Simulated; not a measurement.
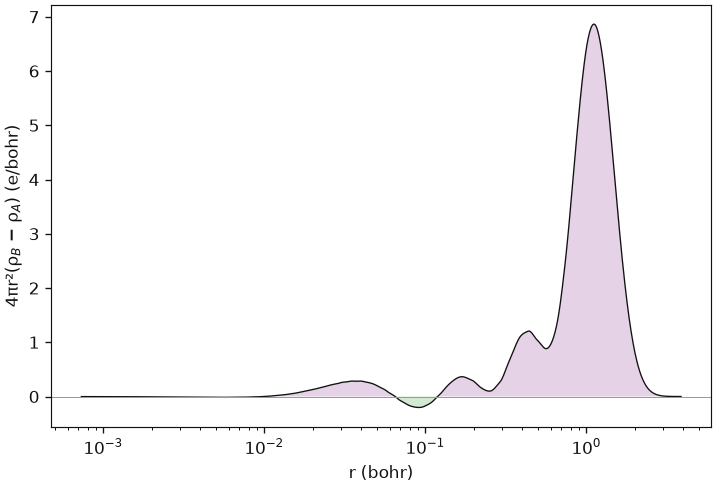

Two charge states of thulium were computed: Tm¹⁴⁺ in [Kr] 4d10 4f7 5s2 (4f5/2: 5, 4f7/2: 2); Tm⁸⁺ in [Kr] 4d10 4f8 5s2 5p5 (4f5/2: 5, 4f7/2: 3, 5p1/2: 2, 5p3/2: 3). Level of theory: Dirac Kohn-Sham, relativistic LDA (MacDonald-Vosko exchange, VWN5 correlation), spin-unpolarised, spherical densities, finite nucleus. Computed with the in-house radial solver.

The plot shows the radial density of run B less that of run A; on the logarithmic r axis, areas aren't charges.

Assign A and B and describe the change of the density.

A is Tm¹⁴⁺ in [Kr] 4d10 4f7 5s2 (4f5/2: 5, 4f7/2: 2); B is Tm⁸⁺ in [Kr] 4d10 4f8 5s2 5p5 (4f5/2: 5, 4f7/2: 3, 5p1/2: 2, 5p3/2: 3). B holds 6.0 electrons more than A where the difference is positive (most at r = 1.1 bohr) and hardly less anywhere, a net change of +6. The energy of B less that of A is −1250 eV.

Of two timed runs behind this, the shorter needed 0.18 s of wall time and the longer 0.2 s, on one thread (processor not recorded).
